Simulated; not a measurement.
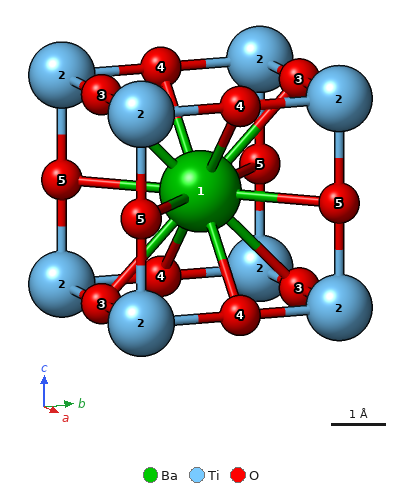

Figure 1. The structure as given in the input (ball-and-stick view of the cell of the calculation, seen slightly off an axis; atoms are numbered from 1 in the order of the input).

## BaTiO3: single-point calculation

BaTiO3 (5 atoms in the cell), computed with DFT PBE+U, scalar-relativistic, plane waves, PAW, Ueff = 4 eV on Ti d, spin-polarised.

The structure derives from a Materials Project entry. Figures and captions count atoms from 1; the log counts them from 0 in places.

**Input file**
```yaml
crystal:
  lattice:
    - [4.0076816357, 0.0, 0.0]
    - [0.0, 4.0076816357, 0.0]
    - [0.0, 0.0, 4.0076816357]
  atoms:
    - { symbol: Ba, position: [0.5, 0.5, 0.5] }
    - { symbol: Ti, position: [0.0, 0.0, 0.0], spin: 1.0 }
    - { symbol: O, position: [0.5, 0.0, 0.0] }
    - { symbol: O, position: [0.0, 0.5, 0.0] }
    - { symbol: O, position: [0.0, 0.0, 0.5] }
basis:
  ecutwfc: 420
kpoints:
  mp_grid: { grid: [4, 4, 4] }
hamiltonian:
  xc: pbe
  hubbard: { sites: [{ species: Ti, l: d, u_eff: 4.0 }] }
scf:
  occupations: { method: gaussian, width: 0.1 }
  lower_state_search: "off"
output:
  forces: true
  stress: true
  eigenvalues: true
  populations: true
magnetization:
  spin_polarized: true
```

Machine: 1 thread of Intel Xeon (Granite Rapids), 176 GiB of memory available, shared host.

Launched with:
```bash
dft run input.yaml --threads 1 --pin off --max-ram 2560MiB --backend cpu --events-out ev --progress --plain --runs-dir out
```

**The program's output**
```
Ba: projections on atomic orbitals take those of the free atom [Kr 4d10] 5s2 5p6 6s2, of charge +0.00 (hamiltonian.pseudopotentials.projection_atoms); the dataset's partial waves leave at most 9.7e-6 of an orbital's norm unspanned inside its sphere
Ti: projections on atomic orbitals take those of the free atom [Ne] 3s2 3p6 3d2 4s2, of charge +0.00 (hamiltonian.pseudopotentials.projection_atoms); the dataset's partial waves leave at most 4.1e-7 of an orbital's norm unspanned inside its sphere
O: projections on atomic orbitals take those of the free atom [He] 2s2 2p4, of charge +0.00 (hamiltonian.pseudopotentials.projection_atoms); the dataset's partial waves leave at most 1.9e-8 of an orbital's norm unspanned inside its sphere
Engine: dft, x86_64-unknown-linux-gnu
Pseudopotentials: kind: paw
Pseudopotential: Ba, paw, valence charge 10, recommended cutoff 420 eV (normal), Ba.paw
Pseudopotential: Ti, paw, valence charge 12, recommended cutoff 420 eV (normal), Ti.paw
Pseudopotential: O, paw, valence charge 6, recommended cutoff 420 eV (normal), O.paw
Functional definition: PBE
  parameter kappa = 0.804
  parameter beta = 0.06672455060314922
  exchange = pbe_x(kappa = kappa, mu = beta*pi^2/3)
  correlation = pbe_c(beta = beta)
Crystal: 5 atoms, lattice volume = 64.369 Å³
Basis set: ecut = 420 eV, 1237 PW (Γ), exchange–correlation on 54×54×54 points (8 copies of the dense FFT grid, shifted against one another)
Bands: 26, of which v1, the nominal top of the filled ones, is band 20 counted from 1 (19 counted from 0)
Symmetry: 48 space group operations
Space group: Pm-3m (ITA 221), of the structure as read, at distance tolerance 4.0e-5 Å
Magnetic group: BNS 221.92 (UNI 1594), of the structure as read, at distance tolerance 4.0e-5 Å
k-points: 10 of 64
Non-local potential: Ba, projectors of the file, l = 0: 3, l = 1: 2, l = 2: 2, l = 3: 2
Non-local potential: Ti, projectors of the file, l = 0: 3, l = 1: 2, l = 2: 3, l = 3: 1
Non-local potential: O, projectors of the file, l = 0: 2, l = 1: 2, l = 2: 1
PAW form: soft (Blöchl's): semilocal exchange-correlation on the pseudo side does not see the compensation charge
PAW one-centre angular grid: Ba, 194 points (default); XC on 64 Gauss nodes
PAW one-centre angular grid: Ti, 590 points (default); XC on 64 Gauss nodes
PAW one-centre angular grid: O, 110 points (default); XC on 64 Gauss nodes
Initial density: superposition of atomic densities (chi_scale 0.1, normalization cell, long waves kept (reshape's long-wave potential 0.00 eV rms))
Starting moments: Σ|m| = 1 μB on 1 of 5 sites
Initial wavefunctions: pseudopotential atomic-orbital guess
Functional: x = pbe(κ = 0.804, μ = 0.2195149727645171), c = pbe(β = 0.06672455060314922)
SCF iter   1: F=—  HF=-10156.547389 eV  |F-HF|=—  |Δ(HF+E_count)|=         —  Δρ=5.55e-2 (↑5.55e-2 ↓2.47e-2)  dr2=3.56e0  dr2_m=5.42e-1  M=0.000 μB ∫|m|=0.343 μB  β_m=0.30  ethr=3.10e-3  ⟨swp⟩=7.0  Hψ=2727  notcnv=0
preconditioner: auto → Resta (q_TF=auto, 2.520 Å⁻¹)  ε∞=5.2  [insulator: Δε(μ)=2.783 eV  Ē_g=12.425 eV  σ=0.100 eV  W_gap=1.00  n_scr=18 (ndim 8)  ℏωp=25.4 eV  f_vac=0.000  D(μ)=0.00/eV (n_scr^D=0)  ε∞_Penn≈5.2]
spin=Collinear: Resta preconditioning applied to the charge; magnetization (m = ρ↑ − ρ↓) channel mixes plain (no charge-response kernel on spin).
SCF iter   2: F=—  HF=-10156.151202 eV  |F-HF|=—  |Δ(HF+E_count)|=   3.96e-1  Δρ=3.52e-2 (↑3.52e-2 ↓2.07e-2)  dr2=1.35e0  dr2_m=2.66e-1  M=0.000 μB ∫|m|=0.337 μB  β_m=0.30  ethr=3.10e-3  ⟨swp⟩=3.1  Hψ=948  notcnv=0  defer=32
SCF iter   3: F=—  HF=-10155.991012 eV  |F-HF|=—  |Δ(HF+E_count)|=   1.60e-1  Δρ=2.04e-2 (↑1.43e-2 ↓2.04e-2)  dr2=2.08e-1  dr2_m=1.24e-1  M=0.000 μB ∫|m|=0.355 μB  β_m=0.30  ethr=3.10e-3  ⟨swp⟩=3.5  Hψ=1119  notcnv=0  defer=33
SCF iter   4: F=—  HF=-10156.031282 eV  |F-HF|=—  |Δ(HF+E_count)|=   4.03e-2  Δρ=1.53e-2 (↑1.53e-2 ↓1.08e-2)  dr2=1.31e-1  dr2_m=7.88e-2  M=0.000 μB ∫|m|=0.269 μB  β_m=0.30  ethr=5.19e-4  ⟨swp⟩=2.5  Hψ=1108  notcnv=0  defer=34
SCF iter   5: F=—  HF=-10156.085845 eV  |F-HF|=—  |Δ(HF+E_count)|=   5.46e-2  Δρ=1.60e-2 (↑5.00e-3 ↓1.60e-2)  dr2=2.40e-1  dr2_m=3.74e-2  M=0.000 μB ∫|m|=0.268 μB  β_m=0.30  ethr=3.29e-4  ⟨swp⟩=2.8  Hψ=1003  notcnv=0  defer=34
SCF iter   6: F=—  HF=-10156.064443 eV  |F-HF|=—  |Δ(HF+E_count)|=   2.14e-2  Δρ=8.56e-3 (↑8.56e-3 ↓5.27e-3)  dr2=9.30e-3  dr2_m=2.75e-2  M=0.000 μB ∫|m|=0.199 μB  β_m=0.30  ethr=3.29e-4  ⟨swp⟩=2.5  Hψ=1087  notcnv=0  defer=34
SCF iter   7: F=—  HF=-10156.072758 eV  |F-HF|=—  |Δ(HF+E_count)|=   8.32e-3  Δρ=5.93e-3 (↑4.65e-3 ↓5.93e-3)  dr2=2.56e-3  dr2_m=1.62e-2  M=0.000 μB ∫|m|=0.173 μB  β_m=0.30  ethr=2.33e-5  ⟨swp⟩=2.2  Hψ=1054  notcnv=0  defer=32
Mixer restart at iter 7: flushing history
spin-set hold released at iteration 7 (site moments contracting): the magnetisation degrees of freedom join the quasi-Newton model from the next iteration; the mixer history was flushed
SCF iter   8: F=—  HF=-10156.078809 eV  |F-HF|=—  |Δ(HF+E_count)|=   6.05e-3  Δρ=4.36e-3 (↑4.07e-3 ↓4.36e-3)  dr2=4.40e-4  dr2_m=1.04e-2  M=0.000 μB ∫|m|=0.144 μB  β_m=0.65  ethr=6.39e-6  ⟨swp⟩=2.0  Hψ=601  notcnv=0  defer=32
SCF iter   9: F=—  HF=-10156.090569 eV  |F-HF|=—  |Δ(HF+E_count)|=   1.18e-2  Δρ=2.62e-3 (↑4.79e-4 ↓2.62e-3)  dr2=5.63e-3  dr2_m=7.40e-4  M=0.000 μB ∫|m|=0.049 μB  β_m=0.57  ethr=1.10e-6  ⟨swp⟩=2.5  Hψ=1008  notcnv=0  defer=32
SCF iter  10: F=—  HF=-10156.090149 eV  |F-HF|=—  |Δ(HF+E_count)|=   4.20e-4  Δρ=7.75e-4 (↑7.75e-4 ↓5.66e-4)  dr2=6.49e-5  dr2_m=2.60e-4  M=0.000 μB ∫|m|=0.023 μB  β_m=0.78  ethr=1.10e-6  ⟨swp⟩=2.1  Hψ=904  notcnv=0  defer=32
SCF iter  11: F=—  HF=-10156.090347 eV  |F-HF|=—  |Δ(HF+E_count)|=   1.98e-4  Δρ=1.49e-4 (↑1.21e-4 ↓1.49e-4)  dr2=1.92e-6  dr2_m=1.03e-5  M=0.000 μB ∫|m|=0.005 μB  β_m=0.89  ethr=1.62e-7  ⟨swp⟩=2.1  Hψ=866  notcnv=0  defer=32
SCF iter  12: F=—  HF=-10156.090357 eV  |F-HF|=—  |Δ(HF+E_count)|=   9.66e-6  Δρ=2.60e-5 (↑2.60e-5 ↓2.11e-5)  dr2=1.02e-6  dr2_m=8.07e-8  M=0.000 μB ∫|m|=0.000 μB  β_m=0.80  ethr=4.81e-9  ⟨swp⟩=2.6  Hψ=971  notcnv=0  defer=32
SCF iter  13: F=—  HF=-10156.090357 eV  |F-HF|=—  |Δ(HF+E_count)|=   1.95e-7  Δρ=9.38e-6 (↑5.77e-6 ↓9.38e-6)  dr2=1.13e-7  dr2_m=1.29e-8  M=0.000 μB ∫|m|=0.000 μB  β_m=0.90  ethr=2.56e-9  ⟨swp⟩=2.0  Hψ=847  notcnv=0  defer=32
iter 14 did not close the SCF: its close was put off for a magnetic moment that had not settled (scf_convergence_deferred on its scf_iter line)
SCF iter  14: F=-10156.090357 eV  HF=-10156.090357 eV  |F-HF|=4.07e-10  |Δ(HF+E_count)|=   1.22e-8  Δρ=1.05e-6 (↑8.56e-7 ↓1.05e-6)  dr2=1.62e-9  dr2_m=1.68e-10  M=0.000 μB ∫|m|=0.000 μB  β_m=0.95  ethr=2.50e-10  ⟨swp⟩=10.3  Hψ=2344  notcnv=0
SCF iter  15: F=-10156.090357 eV  HF=-10156.090357 eV  |F-HF|=9.09e-11  |Δ(HF+E_count)|=  1.53e-10  Δρ=2.77e-7 (↑2.77e-7 ↓2.48e-7)  dr2=1.37e-10  dr2_m=8.67e-12  M=0.000 μB ∫|m|=0.000 μB  ethr=4.04e-12  ⟨swp⟩=1.0  Hψ=1327  notcnv=0
WARN: the starting moments were not kept: the SCF closed with an absolute magnetisation of 2.9e-6 μB, where they sum to 1 μB in size (1 site). That is at most 0.1 of that sum. Measured as dr2_m measures the in/out step, that magnetisation stands 1.8e-12 eV from none, at or under the dr2_threshold of 1.0e-7 eV: it is no larger than a step whose dr2_m would equal this threshold. The system may hold no moment; this SCF shows only that its start led to no more than that. To try another start: raise the starting moments (crystal.atoms[].spin, magnetization.per_species, magnetization.initial_magnetization, or on a non-collinear deck that types none of these the spinor_matrix: blocks that start its atoms; where the total moment is fixed, keep their sum and leave initial_magnetization as it is; typed ones take the place of any that the run laid by itself, positive ones on a crystal's lanthanoids without a Hubbard term where scf.initial_density.shell_occupations: [] is typed) or, if the notice of its spin-set hold's release reads "site moments contracting" or "site moments show no strong build", lengthen the hold (scf.mixing.spin_hold: { on: { confirm: 4 } }). Each may lead to a state that holds a moment. A second SCF, from the converged charge density, with the starting moments and any scf.initial_density.shell_occupations laid on it anew, would have followed, and was not run: the deck does not ask for one (magnetization.retry_lost_moments is false, the default). To let it run, set magnetization.retry_lost_moments: true and run the deck again, where that key's refused combinations let it; where memory then withholds it, that run's warning says so.
SCF 1 converged in 15 iterations: F = -10156.090357 eV  dr2 = 1.37e-10
  greatest PAW one-centre occupation: 0.999 electrons in one spin orbital (limit 2), on the Ti atom at site 1 (counted from 0), in its partial waves of l = 0
```

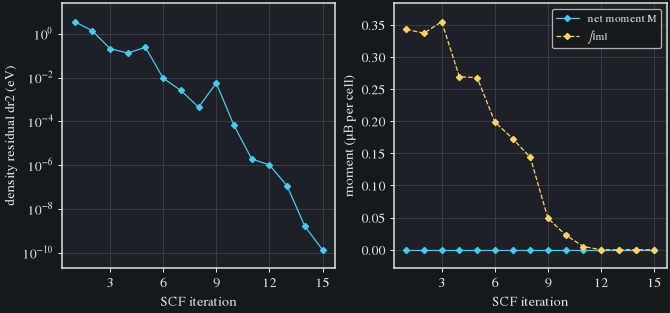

Figure 2. Convergence of the self-consistent field: density residual dr2 and magnetic moment against the SCF iteration. The residual comes down, with one marked jump up, by a factor of about 15, at step 9. The net moment stays at 0.0 μB per cell, and ∫|m| falls to zero.

```
SCF converged after 15 iterations
Magnetization: 0.0000 μB (20.0000 up, 20.0000 down)
Absolute magnetization: 0.0000 μB (∫|ρ↑−ρ↓|, with the PAW one-centre terms)
Spin contamination: 0.0000 ħ² per cell (⟨S²⟩ above its minimum at these occupations)
Per-site moments (μB) at R_I (Å): [(2.9792447925290526e-8, 1.1689667803441093), (9.365763429697801e-8, 0.826584337363125), (-1.734263955100388e-7, 0.826584337363125), (-1.7342639580845638e-7, 0.826584337363125), (-1.7342639563725786e-7, 0.826584337363125)]
Free energy (F): -10156.090357 eV
Harris-Foulkes:  -10156.090357 eV  (|F-HF|=9.09e-11)
Internal energy: -10156.090357 eV  (E = F + TS)
E sigma→0 (E₀):  -10156.090357 eV
Fermi energy:    11.546649 eV
--- Per-component energies (eV) ---
  E_band       = -145.016335
  E_kinetic    = 969.461937
  E_local      = -2091.586373  (includes V_loc(G=0)·N_el)
  E_nonlocal   = 201.861905
  E_hartree    = 813.412173
  E_xc         = -491.765338
  E_vxc        = -546.511961  (∫ρ·V_xc dr)
  E_hubbard    = 3.344529  (on-site DFT+U / exact-exchange correction)
  E_vhub       = 2.334738  (the Hubbard potential's part of the band-sum identity)
  E_paw        = -6743.602984  (= ΣΔE_a)
  E_vpaw       = -307.408546  (= ΣTr[D̂ρ^β])
  E_aug_tail   = 0.007385  (compensation charges beyond the density's cutoff)
  E_ewald      = -2817.223591
  E_smearing   = -0.000000  (= −TS)
  E_closure    = 0.000000  (closes the sum)
  Σ components = -10156.090357   (vs F -10156.090357, Δ=0.00e0)
--- Forces (eV/Å), atoms counted from 1 ---
  atom   1  Ba     0.00000000    -0.00000000    -0.00000000
  atom   2  Ti    -0.00000000     0.00000000    -0.00000000
  atom   3  O      0.00000000    -0.00000000     0.00000000
  atom   4  O      0.00000000     0.00000000    -0.00000000
  atom   5  O      0.00000000     0.00000000     0.00000000
  max |Σ_I F_I| component: 2.80e-29 eV/Å
--- Stress (GPa, compression-positive) ---
        2.681828       0.000000       0.000000
        0.000000       2.681828       0.000000
        0.000000       0.000000       2.681828
  P = ⅓ Tr σ = 2.6818 GPa (26.818 kbar)
--- Band table (eV; the first three rows and the last of 20) ---
  k-point 0 ↑: bands = ["-47.2960", "-23.4598", "-23.4598", "-23.4598", "-14.2701", "-6.4699", "-5.6832", "-5.6832", "0.5302", "0.5302", "0.5302", "8.0276", "8.0276", "8.0276", "9.3099", "9.3099", "9.3099", "10.2750", "10.2750", "10.2750", "12.6629", "12.6629", "12.6629", "14.0869", "14.0869", "15.5608"]
  k-point 1 ↑: bands = ["-47.2955", "-23.4811", "-23.4589", "-23.4589", "-14.2113", "-6.5249", "-5.6692", "-5.6385", "0.6226", "0.6226", "0.7396", "7.1720", "7.8586", "7.8586", "8.8980", "8.9241", "8.9241", "9.2042", "9.9531", "9.9531", "12.7172", "13.4637", "13.4637", "14.1057", "15.2896", "16.5126"]
  k-point 2 ↑: bands = ["-47.2945", "-23.5026", "-23.4580", "-23.4580", "-14.1508", "-6.6552", "-5.6550", "-5.4989", "0.7204", "0.7204", "0.9444", "6.3843", "7.5929", "7.5929", "8.4984", "8.5511", "8.7480", "8.7480", "9.6821", "9.6821", "12.7736", "14.1182", "14.1450", "14.1450", "16.0988", "17.5688"]
  k-point 9 ↓: bands = ["-47.2939", "-23.4977", "-23.4977", "-23.4977", "-14.0066", "-5.5623", "-5.5623", "-5.5623", "-0.1346", "-0.1346", "-0.1346", "5.7783", "6.5975", "6.5975", "8.2163", "8.2163", "8.2163", "10.4303", "10.4303", "10.4303", "14.7083", "14.7083", "14.7083", "17.1415", "17.1415", "17.1415"]
Occupation matrices written to [file]
--- Löwdin populations: 5 sites ---
  site symbol       q [e]    m [muB]
     0     Ba      8.2305     0.0000
     1     Ti     10.6119     0.0000
     2      O      6.9267    -0.0000
     3      O      6.9267    -0.0000
     4      O      6.9267    -0.0000
  spilling = 0.009440 (of n_electrons = 40.000000)
```

**Key numbers**

| quantity | value |
| --- | --- |
| outcome | converged |
| space group (tolerance 0.01 Å) | Pm-3m (221) |
| electrons treated | 40 |
| free energy | −10156.0904 eV |
| Fermi energy | 11.547 eV |
| gap on the k-point mesh | 2.23 eV |
| net moment of the cell | 0.00 μB |
| integrated absolute moment | 0.00 μB |
| pressure | 2.68 GPa |
| largest force (length of the vector) | under 0.001 eV/Å |
| wall time | 4.8 s |
| peak memory | 0.39 GiB |

**Remarks**

The electronic state found may not be the lowest one. Warnings of the run: some starting moments were not kept.
